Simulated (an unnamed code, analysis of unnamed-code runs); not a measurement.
# Charge state +2 of Al_i (7-fold void) in Al2ZnS4 (Fd-3m), part 2 of 2

One charge state (+2) of a self-interstitial in Al2ZnS4 (Fd-3m), run in a cell of 56 host atoms with 1 Al put in.

unnamed code; plane-wave PAW DFT, PBEsol; relaxation and single points of a defect supercell at fixed charge in a uniform background.

So far: The structure; Relaxation, PBEsol.

## Step 2: Relaxation, PBEsol (continued)

Level of this step: plane-wave PAW DFT, PBEsol; relaxation of all atoms of a defect supercell at fixed charge in a uniform background; PAW set soft_1 (unnamed code).

Relaxation path:

```
step  energy less that of the first step (eV)  largest force component (eV/Å)
   1                                   0.0000                          4.5428
   2                                  -3.0580                          2.0454
   3                                  -4.0367                          0.6913
   4                                  -4.2702                          0.2843
   5                                  -4.3270                          0.2360
   6                                  -4.2964                          0.5557
   7                                  -4.3894                          0.1126
   8                                  -4.3962                          0.2471
   9                                  -4.4183                          0.1406
  10                                  -4.4365                          0.1132
  11                                  -4.4433                          0.0669
  12                                  -4.4410                          0.1305
  13                                  -4.4506                          0.0401
  14                                  -4.4504                          0.0322
  15                                  -4.4515                          0.0124
  16                                  -4.4514                          0.0330
  17                                  -4.4516                          0.0038
```

Relaxation steps 6, 12, 14, 16 were tried and not accepted.

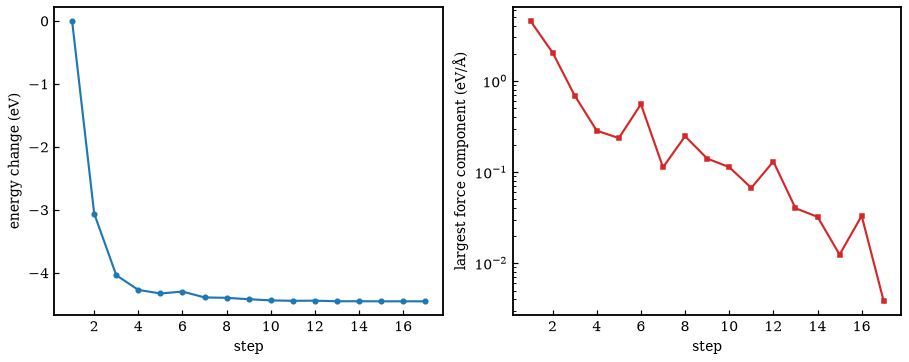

Energy and largest force along the relaxation.

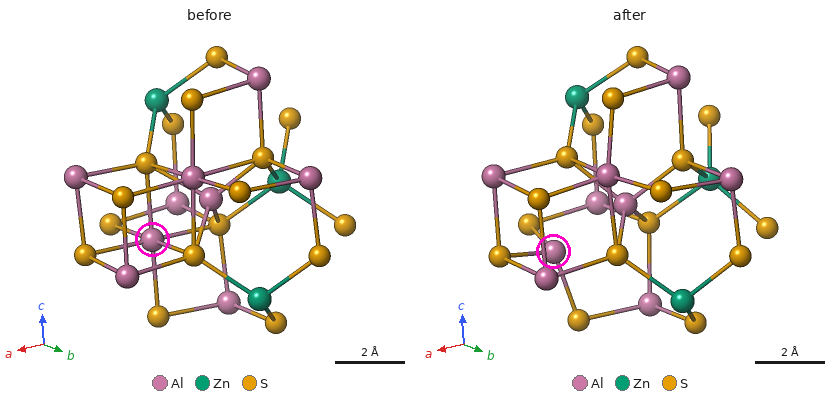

Before and after: the atoms that start within 5 Å of the centre. Al11, which moves most, is ringed if it is among them.

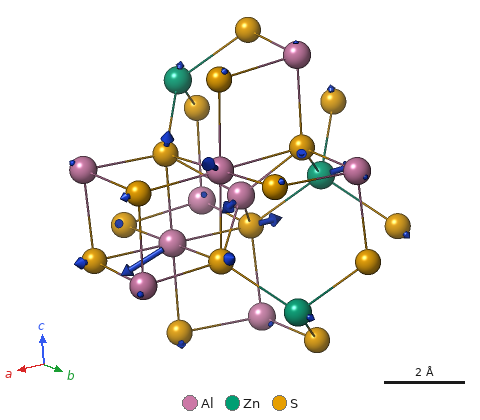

Displacements in the relaxation from the typed sites near the centre, exaggerated, the mean shift taken out; the longest in the cell stands for 0.64 Å.

The atoms that moved most (Å, from the sites as typed, ahead of the random displacement, the mean shift of all atoms taken out):

```
atom      dx      dy      dz  length
Al11   0.450  -0.324  -0.325   0.642
Al15   0.293   0.198   0.197   0.405
Zn17  -0.369   0.022   0.021   0.370
 S25  -0.339   0.001   0.001   0.339
Al57   0.083  -0.176  -0.174   0.260
 S47   0.010   0.086   0.220   0.236
 S43   0.009   0.218   0.086   0.235
 S39   0.195   0.023   0.023   0.197
```

The largest force component ends at 0.0038 eV/Å, within the tolerance of 0.01 eV/Å. The energy fell by 4.45 eV, counted from the randomly displaced start.

Neighbours of Al57 at the end:

```
atom  distance (Å)
 S25         2.214
 S47         2.246
 S43         2.247
 S33         2.335
Al11         2.610
Al15         2.765
Zn17         2.865
Zn23         3.622
Zn24         3.624
```

## Step 3: Single point on the relaxed structure

The relaxed structure is kept and the sampling changed to a 2×2×2 shifted mesh. This run also reports how far each state near the gap is spread, and the spin density at the nuclei.

The sampling is now a 2×2×2 shifted mesh.

The input, qp2_M1.point/input.yaml:

```yaml
crystal:
  checkpoint: "../qp2_M1.relax_smeared.run"
  host: checkpoint
total_charge: 2
basis:
  ecutwfc: 420
  xc_grid: 2
hamiltonian:
  xc: pbesol
  pseudopotentials: { kind: paw, paw: { folder: soft_1 }, xc_functional: pbe }
kpoints:
  mp_grid: { grid: [2, 2, 2], shift: [0.5, 0.5, 0.5] }
magnetization:
  spin_polarized: true
  initial_magnetization: 1
  spin_locking: { lock_magnetization: hard }
scf:
  occupations: { method: fermi_dirac, width: 0.01 }
  max_iter: 80
output:
  forces: true
  eigenvalues: true
  charged_corrections:
    epsilon: 6.54
    static_epsilon: 11.03
    defect_position: [0.490625, 0.25, 0.25]
  eigenstates: { localisation: true }
  populations: true
  efg: {}
checkpoint:
  read: "../qp2_M1.relax_smeared.run"
  write: "../qp2_M1.point.run"
  compress: false
  write_wavefunctions: false
  write_every: 100000
```

Launch:

```console
dft run input.yaml --threads 4 --pin off --max-ram 7536MiB --backend cpu --events-out ev --progress --plain --runs-dir out
```

Numbers of over 12 decimals in the logs are rounded to 6 here.

What it wrote:

```text
[...]
crystal.checkpoint: the structure is that of <dir>, a `relax` run, at its step 17: its result, under pbesol at a charge of 2 e; 57 atoms read, 0 with a starting moment; crystal.structure_sha256 for this input is
[...]
Crystal: 57 atoms, lattice volume = 992.076 Å³
Basis set: ecut = 420 eV, 19381 PW (Γ), exchange–correlation on 144×144×144 points (8 copies of the dense FFT grid, shifted against one another)
Bands: 226, of which v1, the nominal top of the filled ones, is band 169 counted from 1 (168 counted from 0)
Symmetry: 1 space group operations
[...]
k-points: 4 of 8 (time reversal used)
[...]
Stability of the state it starts from, as read at its close in the collinear treatment: not read negative (Ritz values of 1 − χ₀K, real part plus size of imaginary part, from 1.1 to 1.4, by its mixing steps under no symmetry); [...]
Starting moments: Σ|m| = 1 μB on 57 of 57 sites; this step starts from the density that it was given
[...]
iter 1 solved again at ethr=2.62e-5 eV; its pass at ethr=3.10e-3 eV (dr2=8.83e-2 eV) is discarded
[...]
SCF iter   9: F=-63554.246304 eV  HF=-63554.246304 eV  |F-HF|=3.56e-9  |Δ(HF+E_count)|=   1.52e-7  Δρ=7.15e-7 (↑7.15e-7 ↓7.02e-7)  dr2=2.05e-8  dr2_m=8.17e-11  M=1.000 μB ∫|m|=1.046 μB  ethr=2.97e-11  ⟨swp⟩=11.1  Hψ=10757  notcnv=0
SCF 1 converged in 9 iterations: F = -63554.246304 eV  dr2 = 2.05e-8
[...]
SCF converged after 9 iterations
[...]
Magnetization: 1.0000 μB (169.0000 up, 168.0000 down)
Absolute magnetization: 1.0480 μB (∫|ρ↑−ρ↓|, with the PAW one-centre terms)
[...]
Per-site moments (μB) at R_I (Å): [(0.00118423, 0.981595), (0.00255351, 0.973141), (0.00250083, 0.964838), [... 54 left out ...]
Free energy (F): -63554.246304 eV
[...]
Internal energy: -63554.246304 eV  (E = F + TS)
E sigma→0 (E₀):  -63554.246304 eV
Fermi energy:    8.459743 (↑ 8.513362, ↓ 7.516790) eV
[...]
--- Forces (eV/Å), atoms counted from 1 ---
  atom   1  Al     0.01463108    -0.00636585    -0.03525440
  atom   2  Al     0.04051936     0.07258809    -0.00203105
  [... 8 atoms left out ...]
  atom  11  Al    -0.13892109     0.09908468     0.10094053
  [... 3 atoms left out ...]
  atom  15  Al    -0.00944852    -0.06347722    -0.06244895
  [... 1 atom left out ...]
  atom  17  Zn     0.03965910     0.01113623     0.01304053
  [... 5 atoms left out ...]
  atom  23  Zn     0.01873763     0.00889251    -0.05847410
  atom  24  Zn     0.01917390    -0.05850352     0.00900465
  atom  25  S     -0.11440810    -0.07477894    -0.07576813
  [... 7 atoms left out ...]
  atom  33  S     -0.06896778     0.13969119     0.13679711
  [... 9 atoms left out ...]
  atom  43  S      0.05168104     0.16254009    -0.04049195
  [... 3 atoms left out ...]
  atom  47  S      0.05428769    -0.04078451     0.16107262
  [... 9 atoms left out ...]
  atom  57  Al     0.21611617    -0.20991445    -0.21335825
  max |Σ_I F_I| component: 1.15e-5 eV/Å
--- PAW observables at the nuclei: V_zz in 10²¹ V/m², potentials from the cell's mean, atoms counted from 1 ---
  [... 20 lines on atoms farther from the defect left out ...]
  atom  11  Al V_zz =    -0.995296   η = 0.2242   by run symmetry: allowed
            electrostatic potential = -1228.891550 V   contact ρ = 10089.086247 e/Å³   contact ρ_s (e/Å³): all electrons +5.036550, valence +5.088543
  [... 6 lines on atoms farther from the defect left out ...]
  atom  15  Al V_zz =    +1.790465   η = 0.2158   by run symmetry: allowed
[...]
atom  17  Zn V_zz =    -6.066219   η = 0.2114   by run symmetry: allowed
[...]
atom  23  Zn V_zz =    +2.686967   η = 0.3175   by run symmetry: allowed
[...]
atom  24  Zn V_zz =    +2.684056   η = 0.3185   by run symmetry: allowed
[...]
atom  25  S  V_zz =    +5.133805   η = 0.3185   by run symmetry: allowed
[...]
atom  33  S  V_zz =    -5.316577   η = 0.9824   by run symmetry: allowed
[...]
atom  43  S  V_zz =    -4.801630   η = 0.3742   by run symmetry: allowed
[...]
atom  47  S  V_zz =    -4.816715   η = 0.3696   by run symmetry: allowed
[...]
atom  57  Al V_zz =    +1.647859   η = 0.6974   by run symmetry: allowed
[...]
--- Charged-cell corrections in eV (Makov–Payne, q = +2.000 e, ε = 6.540 of the electrons, 11.030 with the ions) ---
[...]
E_corr1          = +1.252739  (monopole, q²α_M/2εL)
  F Makov-Payne    = n/a  (the rows are of the electrons' constant alone; dft place-levels tells what screens the charge)
[...]
--- Band table (eV; the first three rows and the last of 8) ---
[...]
[... further k-points left out ...]
--- Löwdin populations: 57 sites ---
  site symbol       q [e]    m [muB]
     0     Al      2.5395     0.0023
     1     Al      2.5396     0.0060
  [... 8 atoms left out ...]
    10     Al      2.5900     0.3643
  [... 3 atoms left out ...]
    14     Al      2.4635    -0.0010
  [... 1 atom left out ...]
    16     Zn     10.6663     0.0032
  [... 5 atoms left out ...]
    22     Zn     10.6784     0.0007
    23     Zn     10.6784     0.0007
    24      S      6.3468     0.0459
  [... 7 atoms left out ...]
    32      S      6.3849     0.0138
  [... 9 atoms left out ...]
    42      S      6.3783     0.0834
  [... 3 atoms left out ...]
    46      S      6.3784     0.0832
  [... 9 atoms left out ...]
    56     Al      2.6279     0.1371
  spilling = 0.010201 (of n_electrons = 337.000000)
```

The job ended after 2.6 min (4 threads of Arm Neoverse V2, shared host; peak memory 4.5 GiB).

In the SCF lines HF is the Harris–Foulkes energy and dr2 the Hartree energy of the density residual, in eV; the loop may stop once dr2 is under the threshold and the program's other checks hold. Hψ counts applications of the Hamiltonian.

Under PBEsol at a 2×2×2 shifted mesh the largest force component on this structure is 0.22 eV/Å, so it isn't at rest in these settings.

States next to the filling edge at the first k-point, on the run's own zero (eigenstates.tsv). The participation number counts the atoms that a state is spread over, of 57; bands count from 0.

```
spin  band  energy (eV)  occupation  participation  largest share on  share
down   162        5.832        1.00           32.9               S27   0.05
down   163        6.117        1.00           33.7               S32   0.07
down   164        6.124        1.00           36.0               S40   0.05
down   165        6.155        1.00           34.5               S29   0.05
down   166        6.250        1.00           40.6               S34   0.04
down   167        6.273        1.00           42.5               S34   0.04
down   168        8.743        0.00           14.7              Al11   0.21
down   169        9.098        0.00           26.3              Al15   0.13
down   170        9.210        0.00           40.4               Al3   0.04
down   171        9.552        0.00           42.0              Al11   0.07
down   172        9.902        0.00           42.4              Al15   0.07
  up   163        6.109        1.00           33.4               S32   0.08
  up   164        6.119        1.00           36.0               S40   0.05
  up   165        6.149        1.00           34.2               S29   0.05
  up   166        6.245        1.00           40.3               S34   0.04
  up   167        6.264        1.00           42.2               S34   0.04
  up   168        8.136        1.00            8.9              Al11   0.27
  up   169        9.069        0.00           27.9              Al15   0.12
  up   170        9.197        0.00           40.3              Al57   0.05
  up   171        9.418        0.00           49.1              Zn22   0.04
  up   172        9.874        0.00           42.3              Al15   0.07
  up   173        9.976        0.00           39.3               Al2   0.06
```

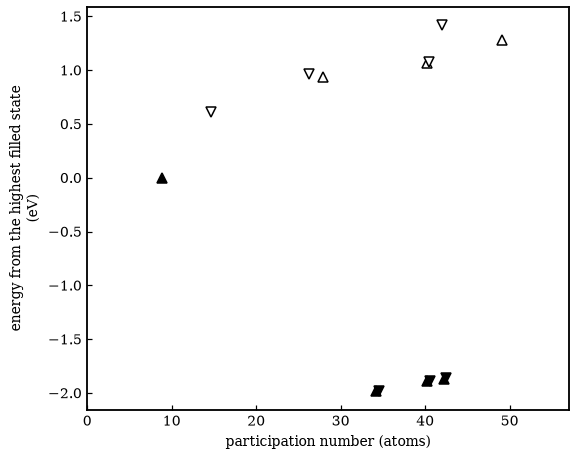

States next to the filling edge at the first k-point: energy against spread. Filled marks are occupied, open marks empty; triangles up and down are the spins.

Under PBEsol at the first k-point of a 2×2×2 shifted mesh, the highest filled state is spin up, spread over 9 of 57 atoms, and the lowest empty one, 0.61 eV above it, is spin down, spread over 15 of 57 atoms.

Löwdin populations of the atoms near the centre, and their excess over far atoms of the same element, which can also hold differences between inequivalent host sites (the log counts sites from 0):

```
atom  distance from the centre (Å)  electrons  excess
Al57                          0.26      2.628   0.085
 S33                          2.08      6.385  -0.029
 S43                          2.26      6.378  -0.036
 S47                          2.27      6.378  -0.036
 S25                          2.35      6.347  -0.067
Al15                          2.62      2.463  -0.079
Zn17                          2.76     10.666  -0.015
Al11                          2.86      2.590   0.048
```

The largest moments in the atoms' spheres: Al11 0.13, S43 0.05, S47 0.05, Al57 0.04, S25 0.03, S52 0.02 μB.

Contact couplings A = (2/3) μ0 ge μB gN μN ρs / (2S h), for each element's most abundant magnetic isotope:

```
atom  isotope  distance from the centre (Å)  contact spin density (e/Å³)  A (MHz)
Al11     27Al                          2.86                         5.04    870.0
Al12     27Al                          5.50                        0.276     47.6
Al10     27Al                          5.42                        0.212     36.6
 Al9     27Al                          5.42                        0.212     36.6
 Al2     27Al                          4.15                        0.124     21.5
 Al5     27Al                          4.15                        0.124     21.4
 Al7     27Al                          4.29                        0.120     20.8
 Al3     27Al                          4.29                        0.120     20.7
Al57     27Al                          0.26                        0.105     18.1
 S43      33S                          2.26                        0.352     17.9
```

From the caveats of place-levels on the PBEsol run of this state at a 2×2×2 shifted mesh, each cut to its opening words:

- charge +2 (1 μB): it parts from the run at its places by a charge that spreads by about 2.8 Å along one vector (1.7 Å or more is wide), by its potential at epsilon 6.54, taken [...]
- charge +2 (1 μB): its displacements don't fall off away from the defect: farther atoms stand 0.083 Å off the host's places

## Step 4: Summary of results

```
charge                                                                 : +2
total moment                                                           : 1.00 μB, locked in the input
energy gained in the first finished relaxation of this state as set up : 4.45 eV, from the start as set up
largest displacement from the places given at the start                : 0.64 Å
neighbours of Al57                                                     : S 2.21, S 2.25, S 2.25, S 2.34, Al 2.61, Al 2.76 Å
correction by place-levels, image charge and alignment (PBEsol)        : 1.01 eV
highest filled state at the first k-point                              : spin up, spread over 9 of 57 atoms
lowest empty state at the first k-point                                : 0.61 eV above it, spin down, spread over 15 of 57 atoms
```

In words: At charge +2 the cell relaxes by 4.45 eV from its start (a figure that depends in part on that start) in its first finished relaxation; after the last one (PBEsol) atoms stand up to 0.64 Å from the places given at the start; at the first k-point the highest filled state is spread over 9 of 57 atoms and the lowest empty one lies 0.61 eV above it. place-levels (PBEsol) holds charge +2 at 1 μB, and puts (+2/+1) at 1.27 eV above the valence top, with a gap of 2.37 eV. The energy fell by 4.452 eV from the randomly displaced start; against the sites as typed, Al11 ends farthest off, by 0.64 Å, once the mean shift is taken out. Against a neutral run at the same places, place-levels reads the difference in charge as wide (2.78 Å where it is widest against the cell, wide from 1.73 Å); the carrier so read can be that of either run. Keep in mind: PBEsol makes the gap too small and tends to spread out bound carriers; force components of up to 0.22 eV/Å remain in a run at the final settings.

[Logs are printed without paths, hosts, clocks, repeated set-up lines and the standing remarks that a program may print on its own settings, such as how far it seeks lower states.]

[Hosts, paths, dates, database ids (printed as entryN), source tags and the programs' standing remarks are cut or masked in the printed files.]

[A defect's name tells the site on which it was built; relaxed atoms can leave that site.]

[For some hosts the program warned that the k-mesh of the response run may be too coarse for force constants and the static dielectric constant; such warnings are not shown here.]
